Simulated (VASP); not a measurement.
# CePt₃B: single-point calculation (part 1 of 2)

CePt₃B (P4mm, 5 atoms in the cell), computed with Kohn-Sham DFT of a periodic cell, PBE, VASP PAW PBE potentials, recommended, spin-polarised (VASP 6.6.1).

The structure derives from an entry of the Crystallography Open Database.

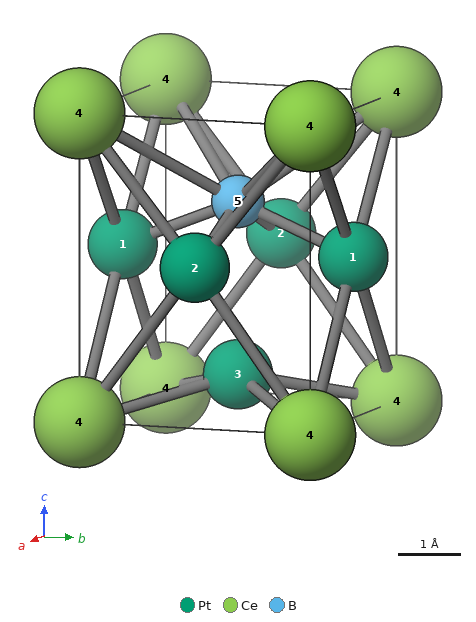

**Figure 1.** The structure as given in the input (ball-and-stick view of the cell of the calculation, seen slightly off an axis; atoms are numbered from 1 in the order of the input).

**INCAR**
```
  PREC = Accurate
  ENCUT = 520
  EDIFF = 1E-7
  ISMEAR = 0
  SIGMA = 0.011
  LREAL = False
  LASPH = True
  NELM = 100
  ALGO = Normal
  ISIF = 2
  LWAVE = False
  LCHARG = True
  ISPIN = 2
  MAGMOM = 0 0 0 1 0
  LORBIT = 11
  LMAXMIX = 6
  GGA = PE
  LELF = True
  LVHAR = True
```

**KPOINTS**
```
regular mesh
0
Gamma
  7 7 5
```

**POSCAR**
```
CeBPt3
1.0
    4.0043300000      0.0000000000      0.0000000000
    0.0000000000      4.0043300000      0.0000000000
    0.0000000000      0.0000000000      5.0754700000
Pt Ce B
3 1 1
Direct
    0.5000000000      0.0000000000      0.5209000000
    0.0000000000      0.5000000000      0.5209000000
    0.5000000000      0.5000000000      0.1201000000
    0.0000000000      0.0000000000      0.0000000000
    0.5000000000      0.5000000000      0.6800000000
```

Run on 1 thread of Intel Xeon @ 2.90GHz (Ice Lake), 64 GiB of memory available, shared host.

Run as:
```bash
cat potpaw_PBE.64/Pt/POTCAR potpaw_PBE.64/Ce/POTCAR potpaw_PBE.64/B/POTCAR > POTCAR
mpirun -np 1 vasp_std > vasp.out
```

**OSZICAR**
```
N       E                     dE             d eps       ncg     rms          rms(c)
DAV:   1     0.350670302180E+03    0.35067E+03   -0.20691E+04  3368   0.191E+03
DAV:   2     0.180504399087E+02   -0.33262E+03   -0.31581E+03  3908   0.373E+02
DAV:   3    -0.347882927226E+02   -0.52839E+02   -0.48775E+02  4992   0.125E+02
DAV:   4    -0.387578794355E+02   -0.39696E+01   -0.37517E+01  5340   0.333E+01
DAV:   5    -0.389810807539E+02   -0.22320E+00   -0.22134E+00  5532   0.672E+00    0.247E+01
DAV:   6    -0.386607009825E+02    0.32038E+00   -0.83447E+01  5484   0.586E+01    0.169E+01
DAV:   7    -0.350445758310E+02    0.36161E+01   -0.18156E+01  5308   0.249E+01    0.637E+00
DAV:   8    -0.354503683631E+02   -0.40579E+00   -0.56928E+00  5448   0.161E+01    0.738E+00
DAV:   9    -0.352853144376E+02    0.16505E+00   -0.38471E+00  5272   0.981E+00    0.438E+00
DAV:  10    -0.351619960755E+02    0.12332E+00   -0.11317E+00  5936   0.746E+00    0.114E+00
DAV:  11    -0.351602663363E+02    0.17297E-02   -0.72136E-02  5060   0.145E+00    0.416E-01
DAV:  12    -0.351630240743E+02   -0.27577E-02   -0.34633E-02  6360   0.793E-01    0.913E-01
DAV:  13    -0.351635092483E+02   -0.48517E-03   -0.22086E-03  5416   0.268E-01    0.802E-01
DAV:  14    -0.351618309708E+02    0.16783E-02   -0.51201E-03  5780   0.466E-01    0.399E-01
DAV:  15    -0.351615414411E+02    0.28953E-03   -0.11919E-02  5608   0.629E-01    0.346E-01
DAV:  16    -0.351611350893E+02    0.40635E-03   -0.22754E-03  5640   0.304E-01    0.589E-02
DAV:  17    -0.351611363216E+02   -0.12323E-05   -0.18828E-04  5692   0.737E-02    0.133E-02
DAV:  18    -0.351611414317E+02   -0.51101E-05   -0.39259E-05  5912   0.378E-02    0.301E-02
DAV:  19    -0.351611389034E+02    0.25283E-05   -0.10974E-05  5752   0.227E-02    0.155E-02
DAV:  20    -0.351611381601E+02    0.74328E-06   -0.57329E-06  5752   0.145E-02    0.297E-03
DAV:  21    -0.351611382464E+02   -0.86312E-07   -0.44209E-07  3896   0.437E-03
   1 F= -.35161138E+02 E0= -.35160922E+02  d E =-.432728E-03  mag=     0.7057
```

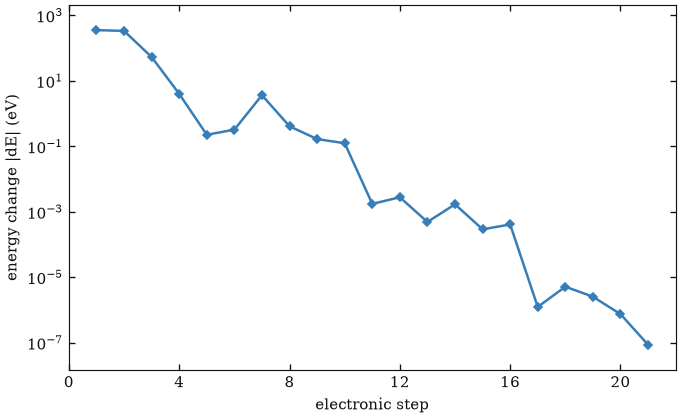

**Figure 2.** Convergence of the self-consistent field: energy change |dE| against the electronic step. It takes 21 electronic steps. The density is held fixed in the first few steps, and dE rises again when its update begins.

**Parts of OUTCAR**
```
PREC = Accurate
   ENCUT = 520
   EDIFF = 1E-7
   ISMEAR = 0
   LREAL = False
   LASPH = True
   NELM = 100
   ISIF = 2
   ISPIN = 2
   LORBIT = 11
   GGA = PE

 ion  position               nearest neighbor table
   1  0.500  0.000  0.521-   5 2.16   5 2.16   2 2.83   2 2.83   2 2.83   2 2.83   3 2.85   3 2.85
                             4 3.15   4 3.15   4 3.32   4 3.32
   2  0.000  0.500  0.521-   5 2.16   5 2.16   1 2.83   1 2.83   1 2.83   1 2.83   3 2.85   3 2.85
                             4 3.15   4 3.15   4 3.32   4 3.32
   3  0.500  0.500  0.120-   5 2.23   2 2.85   1 2.85   1 2.85   2 2.85   4 2.90   4 2.90   4 2.90
                             4 2.90
   4  0.000  0.000  0.000-   3 2.90   3 2.90   3 2.90   3 2.90   2 3.15   1 3.15   1 3.15   2 3.15
                             1 3.32   2 3.32   2 3.32   1 3.32
   5  0.500  0.500  0.680-   1 2.16   2 2.16   1 2.16   2 2.16   3 2.23

  LATTYP: Found a simple tetragonal cell.
 ALAT       =     4.0043300000
 C/A-ratio  =     1.2674954362

  Lattice vectors:

 A1 = (   4.0043300000,   0.0000000000,   0.0000000000)
 A2 = (   0.0000000000,   4.0043300000,   0.0000000000)
 A3 = (   0.0000000000,   0.0000000000,   5.0754700000)

Analysis of symmetry for initial positions (statically):
=====================================================================
 Subroutine PRICEL returns:
 Original cell was already a primitive cell.

 Routine SETGRP: Setting up the symmetry group for a
 simple tetragonal supercell.

 Subroutine GETGRP returns: Found  8 space group operations
 (whereof  8 operations were pure point group operations)
 out of a pool of 16 trial point group operations.

The static configuration has the point symmetry C_4v.

Analysis of symmetry for dynamics (positions and initial velocities):
=====================================================================
 Subroutine PRICEL returns:
 Original cell was already a primitive cell.

 Routine SETGRP: Setting up the symmetry group for a
 simple tetragonal supercell.

 Subroutine GETGRP returns: Found  8 space group operations
 (whereof  8 operations were pure point group operations)
 out of a pool of 16 trial point group operations.

The dynamic configuration has the point symmetry C_4v.

Analysis of structural, dynamic, and magnetic symmetry:
=====================================================================
 Subroutine PRICEL returns:
 Original cell was already a primitive cell.

 Routine SETGRP: Setting up the symmetry group for a
 simple tetragonal supercell.

 Subroutine GETGRP returns: Found  8 space group operations
 (whereof  8 operations were pure point group operations)
 out of a pool of 16 trial point group operations.

The overall configuration has the point symmetry C_4v.

 Subroutine INISYM returns: Found  8 space group operations
 (whereof  8 operations are pure point group operations),
 and found     1 'primitive' translations

----------------------------------------------------------------------------------------

                                     Primitive cell

  volume of cell :      81.3834

  direct lattice vectors                    reciprocal lattice vectors
     4.004330000  0.000000000  0.000000000     0.249729668  0.000000000  0.000000000
     0.000000000  4.004330000  0.000000000     0.000000000  0.249729668  0.000000000
     0.000000000  0.000000000  5.075470000     0.000000000  0.000000000  0.197026088

  length of vectors
     4.004330000  4.004330000  5.075470000     0.249729668  0.249729668  0.197026088

  position of ions in fractional coordinates (direct lattice)
     0.500000000  0.000000000  0.520900000
     0.000000000  0.500000000  0.520900000
     0.500000000  0.500000000  0.120100000
     0.000000000  0.000000000  0.000000000
     0.500000000  0.500000000  0.680000000

  ion indices of the primitive-cell ions
   primitive index   ion index
                 1           1
                 2           2
                 3           3
                 4           4
                 5           5

----------------------------------------------------------------------------------------

 KPOINTS: regular mesh

Automatic generation of k-mesh.
 Grid dimensions read from file:
 generate k-points for:    7    7    5

 Generating k-lattice:

  Cartesian coordinates                     Fractional coordinates (reciprocal lattice)
     0.035675667  0.000000000  0.000000000     0.142857143  0.000000000  0.000000000
     0.000000000  0.035675667  0.000000000     0.000000000  0.142857143  0.000000000
     0.000000000  0.000000000  0.039405218     0.000000000  0.000000000  0.200000000

  Length of vectors
     0.035675667  0.035675667  0.039405218

  Shift w.r.t. Gamma in fractional coordinates (k-lattice)
     0.000000000  0.000000000  0.000000000

 Subroutine IBZKPT returns following result:
 ===========================================

 Found     30 irreducible k-points:

 Following reciprocal coordinates:
            Coordinates               Weight
  0.000000  0.000000  0.000000      1.000000
  0.142857  0.000000  0.000000      4.000000
  0.285714  0.000000  0.000000      4.000000
  0.428571  0.000000  0.000000      4.000000
  0.142857  0.142857  0.000000      4.000000
  0.285714  0.142857  0.000000      8.000000
  0.428571  0.142857  0.000000      8.000000
  0.285714  0.285714  0.000000      4.000000
  0.428571  0.285714  0.000000      8.000000
  0.428571  0.428571  0.000000      4.000000
  0.000000  0.000000  0.200000      2.000000
  0.142857  0.000000  0.200000      8.000000
  0.285714  0.000000  0.200000      8.000000
  0.428571  0.000000  0.200000      8.000000
  0.142857  0.142857  0.200000      8.000000
  0.285714  0.142857  0.200000     16.000000
  0.428571  0.142857  0.200000     16.000000
  0.285714  0.285714  0.200000      8.000000
  0.428571  0.285714  0.200000     16.000000
  0.428571  0.428571  0.200000      8.000000
  0.000000  0.000000  0.400000      2.000000
  0.142857  0.000000  0.400000      8.000000
  0.285714  0.000000  0.400000      8.000000
  0.428571  0.000000  0.400000      8.000000
 [... further k-points ...]
   k-points           NKPTS =     30   k-points in BZ     NKDIM =     30   number of bands    NBANDS=     28
   number of dos      NEDOS =    301   number of ions     NIONS =      5
   total plane-waves  NPLWV =  36000
   dimension x,y,z NGX =    30 NGY =   30 NGZ =   40
   dimension x,y,z NGXF=    60 NGYF=   60 NGZF=   80
   ions per type =               3   1   1
   NGX,Y,Z   is equivalent  to a cutoff of  12.45, 12.45, 13.10 a.u.
   NGXF,Y,Z  is equivalent  to a cutoff of  24.91, 24.91, 26.20 a.u.
 SYSTEM =  unknown system
   PREC   = accura    normal or accurate (medium, high low for compatibility)
   ISTART =      0    job   : 0-new  1-cont  2-samecut
   ICHARG =      2    charge: 1-file 2-atom 10-const
   ISPIN  =      2    spin polarized calculation?
   LNONCOLLINEAR =      F non collinear calculations
   LSORBIT =      F    spin-orbit coupling
   LASPH  =      T    aspherical Exc in radial PAW
   ENCUT  =  520.0 eV  38.22 Ry    6.18 a.u.   7.45  7.45  9.44*2*pi/ulx,y,z
   NELM   =    100;   NELMIN=  2; NELMDL= -5     # of ELM steps
   EDIFF  = 0.1E-06   stopping-criterion for ELM
   LREAL  =      F    real-space projection
   EDIFFG = 0.1E-05   stopping-criterion for IOM
   NSW    =      0    number of steps for IOM
   IBRION =     -1    ionic relax: 0-MD 1-quasi-New 2-CG
   NFREE  =      0    steps in history (QN), initial steepest desc. (CG)
   ISIF   =      2    stress and relaxation
   ISYM   =      2    0-nonsym 1-usesym 2-fastsym
   POTIM  = 0.5000    time-step for ionic-motion
   TEBEG  =    0.0;   TEEND  =   0.0 temperature during run
   PSTRESS=    0.0 pullay stress
   NELECT =      45.0000    total number of electrons
   NUPDOWN=      -1.0000    fix difference up-down
   EMIN   =  10.00;   EMAX   =-10.00  energy-range for DOS
   EFERMI =   0.00;   METHOD = LEGACY
   ISMEAR =     0;   SIGMA  =   0.01  broadening in eV -4-tet -1-fermi 0-gaus
   EFERMI_NEDOS =   21; number of points for ismear=-14 and -15
   IALGO  =     38    algorithm
   IMIX   =      4    mixing-type and parameters
     AMIX     =   0.40;   BMIX     =  1.00
     AMIX_MAG =   1.60;   BMIX_MAG =  1.00
  volume/ion in A,a.u.               =      16.28       109.84
  Fermi-wavevector in a.u.,A,eV,Ry     =   1.343694  2.539213 24.565499  1.805513
  Thomas-Fermi vector in A             =   2.471747
   LORBIT       =     11    0 simple, 1 ext, 2 COOP (PROOUT), +10 PAW based schemes
   GGA     = PE    functional components
   LHFCALC =     F    Hartree Fock is set to
   AEXX    =    0.0000 exact exchange contribution
   IVDW    =     0    specifies the selected vdW correction
   LEPSILON=     F    determine dielectric tensor
   LRPA    =     F    only Hartree local field effects (RPA)
 spin polarized calculation
 Gauss-broadening in eV      SIGMA  =   0.01
  energy-cutoff  :      520.00
  volume of cell :       81.38
 maximum number of plane-waves:      2223
 NGX is ok and might be reduce to    30
   NGX = 15   NGY = 15   NGZ = 19

 number of electron      45.0000000 magnetization       0.7061942

 Free energy of the ion-electron system (eV)
  ---------------------------------------------------
  ext. energy  EPLUGINS =         0.00000000
  ---------------------------------------------------
  free energy    TOTEN  =       -35.16113825 eV

  energy without entropy =      -35.16070552  energy(sigma->0) =      -35.16092188

 E-fermi :  10.2198     XC(G=0): -12.3939     alpha+bet :-16.7883

 val. band max:       10.2144546203   @ k =   0.2857   0.2857   0.4000
 cond. band min:      10.2209225218   @ k =   0.4286   0.2857   0.0000
 fundamental gap:      0.0064679016
 Fermi energy:        10.2197642494

 spin component 1

 k-point     1 :       0.0000    0.0000    0.0000
  band No.  band energies     occupation
      1     -24.5387      1.00000
      2      -7.4300      1.00000
      3      -7.2245      1.00000
      4      -7.2245      1.00000
      5      -1.0737      1.00000
      6       3.4572      1.00000
      7       4.0360      1.00000
      8       4.0455      1.00000
      9       4.0455      1.00000
     10       4.0852      1.00000
     11       4.3584      1.00000
     12       5.8693      1.00000
     13       6.1144      1.00000
     14       7.0828      1.00000
     15       7.0828      1.00000
     16       7.6357      1.00000
     17       7.6357      1.00000
     18       8.0397      1.00000
     19       8.4591      1.00000
     20       8.5735      1.00000
     21       9.4245      1.00000
     22       9.7131      1.00000
     23       9.9507      1.00000
     24       9.9507      1.00000
     25      10.2111      0.86673
     26      10.4817      0.00000
     27      10.4817      0.00000
     28      10.6115      0.00000

 k-point     2 :       0.1429    0.0000    0.0000
  band No.  band energies     occupation
      1     -24.5326      1.00000
      2      -7.4255      1.00000
      3      -7.3325      1.00000
      4      -7.2335      1.00000
      5      -0.8525      1.00000
      6       3.6552      1.00000
      7       4.0093      1.00000
      8       4.0586      1.00000
      9       4.2433      1.00000
     10       4.3080      1.00000
     11       4.5394      1.00000
     12       5.8911      1.00000
     13       6.2046      1.00000
     14       6.9966      1.00000
     15       7.0387      1.00000
     16       7.1044      1.00000
     17       7.5228      1.00000
     18       7.8113      1.00000
     19       8.2801      1.00000
     20       8.8414      1.00000
     21       8.9557      1.00000
     22       9.1133      1.00000
     23       9.9923      1.00000
     24      10.2044      0.97591
     25      10.3566      0.00000
     26      10.4938      0.00000
     27      10.5283      0.00000
     28      10.6483      0.00000
```

Cost: the PBE single point behind this (5 atoms in its input) needed 3.2 min of wall time on one MPI rank of Intel Xeon Platinum 8375C (Ice Lake). The machine was shared with other jobs.
